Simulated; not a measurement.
# HfO₂: how the Seebeck coefficient falls with doping

HfO₂ in the tetragonal space group P4₂/mnm; a = 4.831 Å and c = 3.210 Å. The bands were computed in the unnamed code with PBEsol on 10 × 10 × 16 k-points. The curves assume rigid bands and one relaxation time τ for all carriers. The cell was relaxed with the same functional.

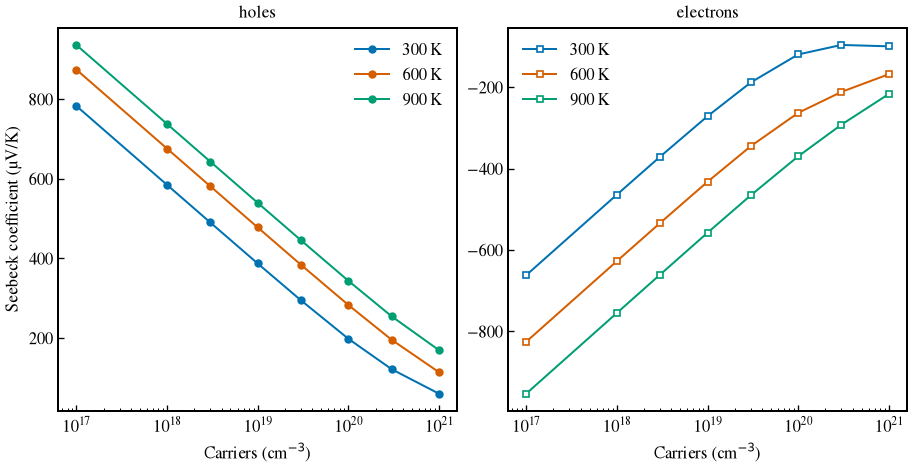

At 300 K and 10²⁰ carriers per cm³, S is 198 µV/K for holes and −120 µV/K for electrons. The larger value goes with the band edge that holds more states: the density-of-states masses at 300 K are 2.1 m_e for holes and 0.78 m_e for electrons, all valleys counted. Between 10¹⁸ and 10¹⁹ cm⁻³ |S| of holes falls by 198 µV/K, close to (k_B/e) ln 10 = 198 µV/K, the step per tenfold doping when carriers are few enough for Boltzmann statistics. From 10²⁰ to 10²¹ cm⁻³ |S| of holes falls by only 138 µV/K; at the heavier doping the Fermi level lies 0.17 eV inside the band. Heating from 300 to 900 K raises |S| at every doping shown. The bands have no spin–orbit coupling, which in a crystal with Hf shifts and splits the band edges somewhat. HfO₂ normally takes another structure (P2₁/c).

Wall times in the study that this comes from, which may hold more runs than are used here (unnamed code, PBEsol, HfO2, 6 atoms, k-mesh 4×4×6, cutoff 600 eV), all on 4 threads of Arm Neoverse N1, shared host:

| run | dense mesh | runs | wall time |
| --- | --- | --- | --- |
| SCF | – | 1 | 4.3 s |
| cell relaxation | – | 2 | 14 to 18 s each |
| SCF, dense-mesh levels and bands, from a saved state | 10×10×16 | 1 | 23 s |
| SCF and states at listed k-points, from a saved state | – | 1 | 27 s |

Each time is that of one step. Some steps read the files of earlier runs, which need not all be listed here.
